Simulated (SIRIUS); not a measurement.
Consider Cs.

The calculation's input:

```
{
  "control": {
    "processing_unit": "cpu",
    "std_evp_solver_name": "lapack",
    "gen_evp_solver_name": "lapack",
    "verbosity": 2,
    "print_forces": true,
    "ortho_rf": true,
    "use_second_variation": true,
    "rmt_max": 3.0,
    "num_bands_to_print": 19,
    "save_wf": true
  },
  "parameters": {
    "electronic_structure_method": "full_potential_lapwlo",
    "xc_functionals": ["XC_GGA_X_OPTX", "XC_GGA_C_PBE"],
    "core_relativity": "dirac",
    "valence_relativity": "iora",
    "num_fv_states": 19,
    "smearing": "fermi_dirac",
    "smearing_width": 0.0036749322,
    "pw_cutoff": 20,
    "gk_cutoff": 3.54,
    "lmax_apw": 10,
    "lmax_rho": 8,
    "lmax_pot": 8,
    "num_mag_dims": 0,
    "auto_rmt": 0,
    "ngridk": [6, 6, 6],
    "shiftk": [0, 0, 0],
    "num_dft_iter": 80,
    "energy_tol": 1e-07,
    "density_tol": 1e-05,
    "use_symmetry": true
  },
  "settings": {"tol_ne": 1e-10},
  "iterative_solver": {"type": "exact"},
  "mixer": {"type": "anderson", "beta": 0.5, "max_history": 8},
  "unit_cell": {
    "lattice_vectors": [
      [-5.9119421565, 5.9119421565, 5.9119421565],
      [5.9119421565, -5.9119421565, 5.9119421565],
      [5.9119421565, 5.9119421565, -5.9119421565]
    ],
    "atom_types": ["Cs"],
    "atom_files": {"Cs": "Cs.json"},
    "atoms": {"Cs": [[0.0, 0.0, 0.0]]}
  }
}
```

Command:

```sh
OMP_NUM_THREADS=1 sirius.scf --input=sirius_start.json --output=start.json
OMP_NUM_THREADS=1 sirius.scf --input=sirius.json --output=output.json --task=1
```

Below, planes, directions and counts refer to the conventional cell (a = 6.26 Å, b = 6.26 Å, c = 6.26 Å, α = 90.00°, β = 90.00°, γ = 90.00°).

Space group Im-3m; a structure from a database of computed crystals, not necessarily the ambient phase.

Method: SIRIUS, Kohn-Sham DFT of a periodic cell, OPBE, all-electron FP-LAPW.

### Predict the electron density between the atoms.

Cs–Cs (5.42 Å): the density is about 0.01 e/Å³ at the midpoint.

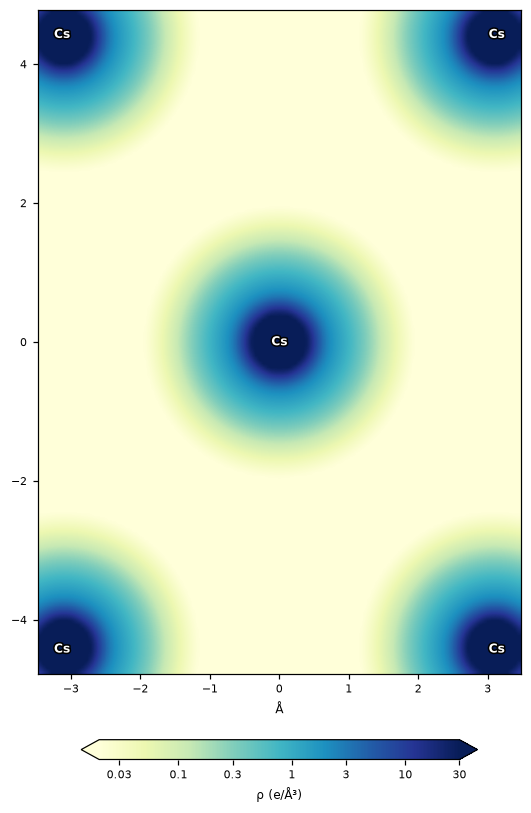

Computed electron density on the (110) plane of the conventional cell. 

Time and hardware: the OPBE single point behind this took 92 s of wall time on one thread of Arm Neoverse V1. The host was shared with other jobs, which can slow a run.
